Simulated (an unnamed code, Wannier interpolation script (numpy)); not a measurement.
# MnGa: cost and accuracy of the Hall conductivities, part 2 of 2

Cheaper and tighter settings are run for MnGa. Which results move, and what do they cost?

unnamed code; PBE, plane waves, spinors with spin–orbit coupling; Wannier interpolation.

So far. Step 5 (SCF on spinors, the unnamed code): The run ends ferromagnetic, in the typed pattern. Step 5 (SCF on spinors, the unnamed code): Against the run before, the free energy moves by -301 meV an atom.

### Step 7. Interpolation on dense meshes

Level of this step: Wannier interpolation of PBE plane-wave DFT on spinors with spin-orbit coupling, norm-conserving fully relativistic potentials; rigid bands, intrinsic parts; majority spin along the axis (Wannier interpolation script (numpy)).

The script again builds its own model from the overlaps and sums it.

The input, berry.in:

```
seed = w
model = projections
fermi_energy = 15.91189
temperature = 100
threads = 2
electrons = 10
moments = -0.000 0.000 2.081  -0.000 0.000 -0.051
meshes = 24 24 16  48 48 32  72 72 48
reduce_mesh = true
outer_window = 4.47 59.00
frozen_window = 4.47 18.91
subspace_iterations = 15
spread_steps = 150
start = atomic
broadening = 0.05
plane = -0.5 -0.5 -0.0  1 0 0  0 1 0
plane_points = 61
node_window = 0.2
node_mesh = 14
tight_binding_limit = true
bands_file = bands.tsv
path = 0 0 0  0.5 -0 0  0.33333333 0.33333333 0  0 0 0  0 0 0.5  0.5 -0 0.5
check_window = 1.5
```

On the command line:

```bash
> python berry.py berry.in
```

Numbers of over 12 decimals in the logs are rounded to 6 here.

Output:

```text
Wannier interpolation of Berry-phase quantities

 bands 84, functions 26, k-points 144 (6 6 4), neighbours 8
 states in the outer window: 48 to 65; frozen: 13 to 16
 subspace: Omega_I = 18.7960 A^2 after 15 iterations; least singular value of the projections 1.03e-01; spread descent 150 steps; share on the trial orbitals 0.9878
 total spread 25.0409 A^2
   n      centre (A)                     spread (A^2)
   1    0.3700    0.4965    0.2524     1.0170
   2   -0.3066    0.4532   -0.2615     1.0005
   3    0.0288    0.2925   -0.5237     0.9803
   4   -0.0859    0.3450    0.5013     0.9864
   5   -0.6005    0.2366    0.1383     1.0780
   6    0.6162    0.2933   -0.1629     1.0119
[...]
sums are averaged over 12 operations of the point group (6 with time reversal)
 Fermi level of the model for 10 electrons at 100 K: 15.9283 eV (+16 meV from the typed one)

 bands on the path within 1.5 eV of the Fermi level: miss against the run's own, r.m.s. 12.9 meV, largest 126 meV (826 levels)
 model ready after 21 s

 anomalous Hall conductivity at the Fermi level (S/cm)
   mesh            T = 0: yz          zx          xy    |  T: yz          zx          xy       seconds   points summed
   24   24   16          0.0         0.0      -322.3  |         0.0         0.0      -325.2       5.1      9216
   48   48   32          0.0         0.0      -227.5  |         0.0         0.0      -238.2       6.1     10800
   72   72   48          0.0         0.0      -255.5  |         0.0         0.0      -263.1      17.2     31248
 mesh 24 24 16: spin Hall z:xy x:yz y:zx     -16.9      25.5     200.8; orbital    2733.1    1394.2    2077.1; Nernst   0.000   0.000   0.028
 mesh 48 48 32: spin Hall z:xy x:yz y:zx     -27.9      14.2      95.7; orbital    2857.3    1322.1    2098.7; Nernst   0.000   0.000  -0.079
 mesh 72 72 48: spin Hall z:xy x:yz y:zx     -36.5      -0.1      13.8; orbital    2757.4    1339.6    2062.8; Nernst   0.000   0.000   0.210
 without the off-diagonal position elements, mesh 48 48 32, at T:         0.0         0.0      -246.1
 largest part removed by the averaging on the shifted mesh 24 24 16 (noise of model and mesh): ahc 22, shc 87, ohc 55

 at the Fermi level, T = 100 K: states below 9.996, density of states 2.181 /eV a cell
 anomalous Nernst conductivity yz zx xy (A/(m K)):     0.000     0.000     0.210
 plasma energies xx yy zz (eV):    4.349    4.349    5.769
 spin moment of the model (muB):    0.000    0.000    2.134
 orbital moment about the atoms (muB):   0.0000   0.0000   0.0226
 spin Hall conductivity ((hbar/e) S/cm); rows current, columns field
   x         0.0        0.0        0.0
             0.0        0.0       -0.1
             0.0      -13.8        0.0
   y         0.0        0.0        0.1
             0.0        0.0        0.0
            13.8        0.0        0.0
   z         0.0      -36.5        0.0
            36.5        0.0        0.0
             0.0        0.0        0.0
 orbital (atom-centred) Hall conductivity ((hbar/e) S/cm); rows current, columns field
   x         0.0        0.0        0.0
             0.0        0.0     1339.6
             0.0    -2062.8        0.0
   y         0.0        0.0    -1339.6
             0.0        0.0        0.0
          2062.8        0.0        0.0
   z         0.0     2757.4        0.0
         -2757.4        0.0        0.0
             0.0        0.0        0.0
[...]
curvature map on 61 x 61 points: largest |Omega| x y z (A^2)        0.6        0.4       15.4

 touching points of neighbouring bands within 0.2 eV: 19 found (5 s; the search isn't exhaustive)
    k (fractional)              lower band  E-EF (eV)  Chern number
  -0.2795  -0.2831   0.1404       10       0.144 line or unresolved
  -0.4339  -0.2823   0.1317       10       0.140 line or unresolved
  -0.2848  -0.4366   0.1361       10       0.147 line or unresolved
  -0.2841  -0.2801  -0.1357       10       0.136 line or unresolved
   0.2436  -0.4894  -0.2784       10       0.010 line or unresolved
   0.2448   0.2442  -0.2779       10       0.010 line or unresolved
   0.0047  -0.3849  -0.2805       10      -0.070 line or unresolved
  -0.4902   0.2454  -0.2804       10      -0.002 line or unresolved
  -0.2809  -0.4378  -0.1403       10       0.146 line or unresolved
   0.2443  -0.4888   0.2777       10       0.012 line or unresolved
  -0.4264  -0.2856  -0.1257       10       0.137 line or unresolved
  -0.3615   0.0015  -0.2838       10      -0.159 line or unresolved
   0.2447   0.2441   0.2794       10       0.007 line or unresolved
  -0.4904   0.2437   0.2823       10      -0.010 line or unresolved
   0.3701   0.0053  -0.2824       10      -0.109 line or unresolved
   0.0027   0.3574  -0.2835       10      -0.166       +1
   0.2002   0.2009   0.4762       10       0.146       -1
  -0.3665   0.3628  -0.2830       10      -0.140 line or unresolved
   0.4935   0.4807  -0.2429       10       0.193 line or unresolved

 done after 62 s
```

Run time: 62 s. Hardware: 2 threads of Arm Neoverse V2, shared host; peak memory 0.65 GiB.

The model follows the run's bands within 1.5 eV of the Fermi energy to 13 meV r.m.s. and 126 meV at worst, inside the 50 and 400 meV that were set as limits.

On the meshes from coarse to fine the Hall conductivity along the spin axis at 100 K reads -325, -238 and -263 S/cm. The last step changes it by about 9 %.

On the meshes from coarse to fine the spin Hall component z:xy at 100 K reads -17, -28 and -36 (hbar/e) S/cm. The last step changes it by about 24 %, so the sum is not converged.

### Step 8. Self-consistent run, the unnamed code

The chain is run anew with the cutoff, the self-consistent mesh, the Wannier mesh and the top of the frozen window raised together, so their effects aren't told apart.

Starting order: parallel moments, majority spin along (0.00, 0.00, 1.00).

The input, input.yaml:

```yaml
crystal:
  lattice:
    - [2.7474042958, 0.0, 0.0]
    - [-1.3737021479, 2.3793219146, 0.0]
    - [0.0, 0.0, 4.118838]
  atoms:
    - { symbol: Mn, position: [0.0, 0.0, 0.0], spin: 3.5, spin_axis: [0.0, 0.0, 1.0] }
    - { symbol: Ga, position: [0.33333333, 0.66666667, 0.5] }
kpoints:
  mp_grid: { grid: [11, 11, 7] }
  band_path:
    path:
      - [0.0, 0.0, 0.0]
      - [0.5, 0.0, 0.0]
      - [0.3333333333, 0.3333333333, 0.0]
      - [0.0, 0.0, 0.0]
      - [0.0, 0.0, 0.5]
      - [0.5, 0.0, 0.5]
    npoints: 15
scf:
  occupations: { method: fermi_dirac, width: 0.05 }
  n_extra_bands: 18
  max_iter: 120
hamiltonian:
  xc: pbe
  pseudopotentials: { kind: nc_fr }
magnetization:
  noncollinear: true
  spin_orbit: true
basis:
  ecutwfc: 1310.0
output:
  write_bands: true
  eigenvalues: true
checkpoint:
  write: ck
```

On the command line:

```bash
> dft run input.yaml --threads 2 --pin off --max-ram 5120MiB --backend cpu --events-out ev --progress --plain --runs-dir out
```

Output:

```text
[...]
Crystal: 2 atoms, lattice volume = 26.925 Å³
Basis set: ecut = 1310 eV, 2875 PW (Γ)
Bands: 46, of which v1, the nominal top of the filled ones, is band 28 counted from 1 (27 counted from 0)
Symmetry: 6 space group operations + 6 with time reversal
[...]
k-points: 104 of 847 (time reversal used)
Projection manifold: j_resolved (fully-relativistic pseudo-atomic orbitals)
[...]
k-point 0: bands = [... 24 lower, 14.3046, 14.3950, 15.0270, 15.0763, 16.4912, 16.5730, 17.8513, 17.9027, ... 14 higher]
  k-point 1: bands = [... 24 lower, 14.4031, 14.7143, 15.0217, 15.0669, 16.5029, 16.5852, 17.8372, 17.8869, ... 14 higher]
  k-point 2: bands = [... 24 lower, 14.4226, 14.9863, 15.0452, 15.1961, 16.5301, 16.6134, 17.8025, 17.8512, ... 14 higher]
  k-point 103: bands = [... 24 lower, 14.3181, 14.4004, 15.1333, 15.3742, 15.5144, 16.9750, 17.3832, 18.4866, ... 14 higher]
[key lines of the parts left out:]
SCF converged after 16 iterations
Magnetization: |M| = 2.3032 μB,  M = (-0.0000, +0.0000, +2.3032) μB
Free energy (F): -5044.098242 eV
Fermi energy:    15.912423 eV
```

The job ended after 2 min (2 threads; peak memory 1 GiB; 4 min of CPU time).

Read from the output:

```
Fermi energy  : 15.91 eV
magnetization : 2.303 μB
```

The run ends ferromagnetic, in the typed pattern.

Against the run before, the free energy moves by -45 meV an atom.

### Step 9. The Wannier set

The Wannier step is made anew for this run.

Trial orbitals: Mn 4s, Mn 4p, Mn 3d, Ga 4s and Ga 4p (26 spinor functions). The windows are counted from the Fermi energy of the run before: outer to 44.0 eV above it, frozen to 4.0 eV.

input.yaml, the sections that differ from step 8:

```yaml
kpoints:
  mp_grid: { grid: [11, 11, 7] }
checkpoint:
  read: ck
  post_process_only: true
output:
  wannier:
    kmesh: [7, 7, 4]
    projections:
      - { species: Mn, l: s, shell: 4 }
      - { species: Mn, l: p, shell: 4 }
      - { species: Mn, l: d, shell: 3 }
      - { species: Ga, l: s, shell: 4 }
      - { species: Ga, l: p, shell: 4 }
    seedname: w
    disentanglement:
      window: [4.48, 59.87]
      frozen_window: [4.48, 19.91]
      conv_tol: 1.0e-07
      mix: 0.5
    minimise: true
    conv_tol: 1.0e-05
    max_iter: 1500
    write_tb: true
    ahc: { kmesh: [21, 21, 12], sigma_tolerance_s_per_cm: 50.0 }
# crystal, scf, hamiltonian, magnetization, basis: as in step 8
```

Output:

```text
Mn: the file doesn't list 4p, so it is added from the neutral free atom
[...]
Crystal: 2 atoms, lattice volume = 26.925 Å³
Basis set: ecut = 1310 eV, 2875 PW (Γ)
Bands: 46, of which v1, the nominal top of the filled ones, is band 28 counted from 1 (27 counted from 0)
Symmetry: 6 space group operations + 6 with time reversal
[...]
k-points: 104 of 847 (time reversal used)
[...]
k-point 0: bands = [... 24 lower, 14.3046, 14.3950, 15.0270, 15.0763, 16.4912, 16.5730, 17.8513, 17.9027, ... 14 higher]
  k-point 1: bands = [... 24 lower, 14.4031, 14.7143, 15.0217, 15.0669, 16.5029, 16.5852, 17.8372, 17.8869, ... 14 higher]
  k-point 2: bands = [... 24 lower, 14.4226, 14.9863, 15.0452, 15.1961, 16.5301, 16.6134, 17.8025, 17.8512, ... 14 higher]
  k-point 103: bands = [... 24 lower, 14.3181, 14.4004, 15.1333, 15.3742, 15.5144, 16.9750, 17.3832, 18.4866, ... 14 higher]
[...]
[key lines of the parts left out:]
Magnetization: |M| = 2.3032 μB,  M = (+0.0000, +0.0000, +2.3032) μB
Free energy (F): -5044.098242 eV
Fermi energy:    15.912423 eV
```

Wall time 4 min (2 threads); peak memory 2.4 GiB.

Read from the output:

- gauge-invariant spread: 19.50 Å²
- total spread: 25.05 Å²
- line searches of the spread: 96
- subspace iterations: 335
- mean miss of frozen states between mesh points: 0.01270 eV

The run warns that some states missed the solver's threshold; the test on the path below shows whether that reached the model.

### Step 10. Sums over the zone

The script again builds its own model from the overlaps and sums it.

The input, berry.in:

```
seed = w
model = projections
fermi_energy = 15.91242
temperature = 100
threads = 2
electrons = 10
moments = 0.000 -0.000 2.265  0.000 0.000 -0.047
meshes = 21 21 12  49 49 28  77 77 44
reduce_mesh = true
outer_window = 4.48 59.00
frozen_window = 4.48 19.91
subspace_iterations = 15
spread_steps = 150
start = atomic
broadening = 0.1
plane = -0.5 -0.5 -0.0  1 0 0  0 1 0
plane_points = 61
node_window = 0.2
node_mesh = 14
tight_binding_limit = true
bands_file = bands.tsv
path = 0 0 0  0.5 -0 0  0.33333333 0.33333333 0  0 0 0  0 0 0.5  0.5 -0 0.5
check_window = 1.5
```

On the command line:

```bash
> python berry.py berry.in
```

Output:

```text
Wannier interpolation of Berry-phase quantities

 bands 84, functions 26, k-points 196 (7 7 4), neighbours 8
 states in the outer window: 52 to 65; frozen: 14 to 17
 subspace: Omega_I = 19.4798 A^2 after 15 iterations; least singular value of the projections 1.01e-01; spread descent 150 steps; share on the trial orbitals 0.9894
 total spread 26.9040 A^2
   n      centre (A)                     spread (A^2)
   1    0.0936    0.4580    0.3642     1.1382
   2   -0.2928    0.4890    0.2119     1.1652
   3    0.0629    0.3830   -0.4918     1.0362
   4   -0.0672    0.2978   -0.4726     1.0125
   5   -0.2087    0.2368    0.0106     1.1575
   6    0.5519    0.3435    0.1151     1.0128
[...]
sums are averaged over 12 operations of the point group (6 with time reversal)
 Fermi level of the model for 10 electrons at 100 K: 15.9296 eV (+17 meV from the typed one)

 bands on the path within 1.5 eV of the Fermi level: miss against the run's own, r.m.s. 14.4 meV, largest 72 meV (774 levels)
 model ready after 27 s

 anomalous Hall conductivity at the Fermi level (S/cm)
   mesh            T = 0: yz          zx          xy    |  T: yz          zx          xy       seconds   points summed
   21   21   12          0.0         0.0      -274.3  |         0.0         0.0      -257.2       3.1      5292
   49   49   28          0.0         0.0      -321.6  |         0.0         0.0      -306.0       5.3      9408
   77   77   44          0.0         0.0      -275.8  |         0.0         0.0      -283.4      17.2     30576
 mesh 21 21 12: spin Hall z:xy x:yz y:zx     -27.1       2.1     -36.4; orbital    2458.6    1260.9    1854.1; Nernst   0.000   0.000  -0.022
 mesh 49 49 28: spin Hall z:xy x:yz y:zx     -18.3     -12.1      13.7; orbital    2607.5    1258.2    1918.5; Nernst   0.000   0.000   0.035
 mesh 77 77 44: spin Hall z:xy x:yz y:zx     -16.0       8.0      27.9; orbital    2660.7    1219.8    1924.6; Nernst   0.000   0.000   0.374
 without the off-diagonal position elements, mesh 49 49 28, at T:         0.0         0.0      -300.2
 largest part removed by the averaging on the shifted mesh 21 21 12 (noise of model and mesh): ahc 16, shc 71, ohc 139

 at the Fermi level, T = 100 K: states below 10.001, density of states 2.056 /eV a cell
 anomalous Nernst conductivity yz zx xy (A/(m K)):     0.000     0.000     0.374
 plasma energies xx yy zz (eV):    4.419    4.419    5.398
 spin moment of the model (muB):    0.000    0.000    2.277
 orbital moment about the atoms (muB):   0.0000   0.0000   0.0164
 spin Hall conductivity ((hbar/e) S/cm); rows current, columns field
   x         0.0        0.0        0.0
             0.0        0.0        8.0
             0.0      -27.9        0.0
   y         0.0        0.0       -8.0
             0.0        0.0        0.0
            27.9        0.0        0.0
   z         0.0      -16.0        0.0
            16.0        0.0        0.0
             0.0        0.0        0.0
 orbital (atom-centred) Hall conductivity ((hbar/e) S/cm); rows current, columns field
   x         0.0        0.0        0.0
             0.0        0.0     1219.8
             0.0    -1924.6        0.0
   y         0.0        0.0    -1219.8
             0.0        0.0        0.0
          1924.6        0.0        0.0
   z         0.0     2660.7        0.0
         -2660.7        0.0        0.0
             0.0        0.0        0.0
[...]
curvature map on 61 x 61 points: largest |Omega| x y z (A^2)        0.5        1.3       14.7

 touching points of neighbouring bands within 0.2 eV: 28 found (6 s; the search isn't exhaustive)
    k (fractional)              lower band  E-EF (eV)  Chern number
   0.3635  -0.1748  -0.3387       10      -0.139 line or unresolved
  -0.1934   0.3642   0.3378       10      -0.153 line or unresolved
  -0.3030  -0.3954   0.1071       10       0.137 line or unresolved
   0.3628  -0.1818   0.3341       10      -0.156 line or unresolved
  -0.4037  -0.2959  -0.1186       10       0.141 line or unresolved
   0.2510   0.2520   0.2973       10      -0.067 line or unresolved
  -0.1786   0.3601  -0.3328       10      -0.169 line or unresolved
   0.2513   0.2528  -0.3037       10      -0.102 line or unresolved
  -0.2911  -0.4176  -0.1396       10       0.158 line or unresolved
  -0.4019  -0.3026   0.1175       10       0.143 line or unresolved
  -0.1794  -0.1845  -0.3378       10      -0.141 line or unresolved
   0.1796   0.1807   0.3240       10      -0.172 line or unresolved
   0.0035   0.3745  -0.2763       10      -0.116 line or unresolved
  -0.1885  -0.4036   0.2446       10       0.189       +1
   0.0034  -0.3976  -0.2781       10      -0.086 line or unresolved
   0.3779   0.0036  -0.2780       10      -0.122 line or unresolved
  -0.4074  -0.1873   0.2466       10       0.189       +1
   0.2498   0.4972  -0.2958       10      -0.064 line or unresolved
  -0.4064  -0.1878  -0.2460       10       0.186       -1
   0.4950   0.2523  -0.2964       10      -0.065 line or unresolved
   0.4958   0.2521   0.2978       10      -0.067 line or unresolved
   0.2510   0.4967   0.3009       10      -0.091 line or unresolved
  -0.1885  -0.4068  -0.2448       10       0.189       -1
   0.1797   0.1779  -0.3210       10      -0.197 line or unresolved
  -0.2959  -0.2930   0.1350       10       0.155 line or unresolved
  -0.3015  -0.2993  -0.1116       10       0.142 line or unresolved
   0.4976   0.4781  -0.2476       10       0.121       -1
   0.3904  -0.3972  -0.2766       10      -0.074 line or unresolved

 done after 66 s
```

It took 66 s on 2 threads; peak memory 0.86 GiB.

The model follows the run's bands within 1.5 eV of the Fermi energy to 14 meV r.m.s. and 72 meV at worst, inside the 50 and 400 meV that were set as limits.

On the meshes from coarse to fine the Hall conductivity along the spin axis at 100 K reads -257, -306 and -283 S/cm. The last step changes it by about 8 %.

On the meshes from coarse to fine the spin Hall component z:xy at 100 K reads -27, -18 and -16 (hbar/e) S/cm. The value is small, and the last step changes it by about 2.

### Step 11. The runs together

```tsv
run	Hall conductivity along the spin axis (S/cm)	spin Hall conductivity ((hbar/e) S/cm)	miss along the path near the Fermi energy, r.m.s. (eV)	core-minutes
910 eV, SCF 7×7×4, Wannier 5×5×3	-292	-42	0.0456	5.4
1040 eV, SCF 9×9×5, Wannier 6×6×4	-263	-36	0.0129	9.1
1310 eV, SCF 11×11×7, Wannier 7×7×4	-283	-16	0.0144	14
```

The runs together. Table of anomalous Hall conductivity by shift of the Fermi energy, zero at the neutral filling:

```tsv
shift of the Fermi energy (eV)	910 eV, SCF 7×7×4, Wannier 5×5×3 (S/cm)	1040 eV, SCF 9×9×5, Wannier 6×6×4 (S/cm)	1310 eV, SCF 11×11×7, Wannier 7×7×4 (S/cm)
-1.50	785	778	624
-1.25	134	222	48.5
-1.00	-152	-121	-236
-0.75	-269	-238	-171
-0.50	-137	-216	-90
-0.25	-190	-212	-145
0.00	-292	-263	-283
0.25	-244	-342	-344
0.50	-910	-1221	-540
0.75	-437	-298	-453
1.00	-265	-356	-190
1.25	-227	-230	-228
1.50	-429	-208	-294
```

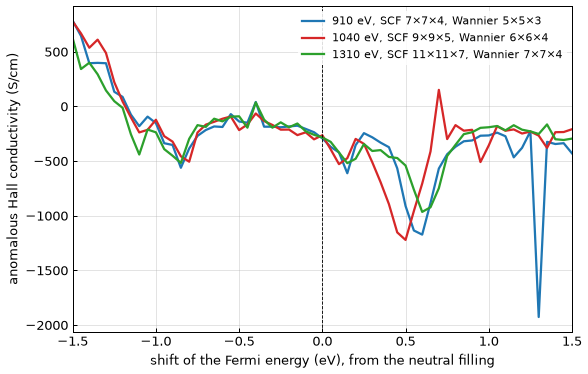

Anomalous Hall conductivity against shift of the Fermi energy.

### Step 12. Outcome

| Item | Value |
| --- | --- |
| Hall conductivity along the spin axis, 910 eV, SCF 7×7×4, Wannier 5×5×3 | -292 S/cm |
| Hall conductivity along the spin axis, 1040 eV, SCF 9×9×5, Wannier 6×6×4 | -263 S/cm |
| Hall conductivity along the spin axis, 1310 eV, SCF 11×11×7, Wannier 7×7×4 | -283 S/cm |

In words: From the first to the last of the runs compared the Hall conductivity along the spin axis goes from -292 to -283 S/cm, at 2.6 times the cost; the last two runs differ by about 20, less than the last mesh step of their own sums (25), so at the Fermi energy no effect of these settings is shown. In doubt for 910 eV, SCF 7×7×4, Wannier 5×5×3: the spin Hall value (not converged in the mesh; on the coarsest mesh the averaging over the point group removed a part that isn't small against it). In doubt for 1040 eV, SCF 9×9×5, Wannier 6×6×4: the spin Hall value (not converged in the mesh; on the coarsest mesh the averaging over the point group removed a part that isn't small against it). In doubt for 1310 eV, SCF 11×11×7, Wannier 7×7×4: the spin Hall value (on the coarsest mesh the averaging over the point group removed a part that isn't small against it). The spin Hall value goes -42? → -36? → -16? (? marks a value in doubt). The net moment goes 2.18 → 2.10 → 2.30 μB, and the miss along the path 46 → 13 → 14 meV. Only the intrinsic part is computed; wherever there are carriers, scattering adds side-jump and skew parts of either sign. The typed magnetic state was kept; it was not shown to be the lowest, and a real sample may order otherwise. The cell comes from a database of computed structures and need not be a phase that has been made.

[Logs and program files are shortened in this print: banners, set-up blocks, solver, clock and traceback lines can be left out without a mark of their own.]

[Logs are printed without paths, hosts, clocks, repeated set-up lines and the standing remarks that a program may print on its own settings, such as how far it seeks lower states.]

[Hosts, paths, dates, database ids (printed as entryN), source tags and the programs' standing remarks are cut or masked in the printed files.]

[Where a cell is said to come from a database of computed structures, the database is the Materials Project.]

[Lattice constants of own cells that a recipe calls measured were typed without a cited source.]
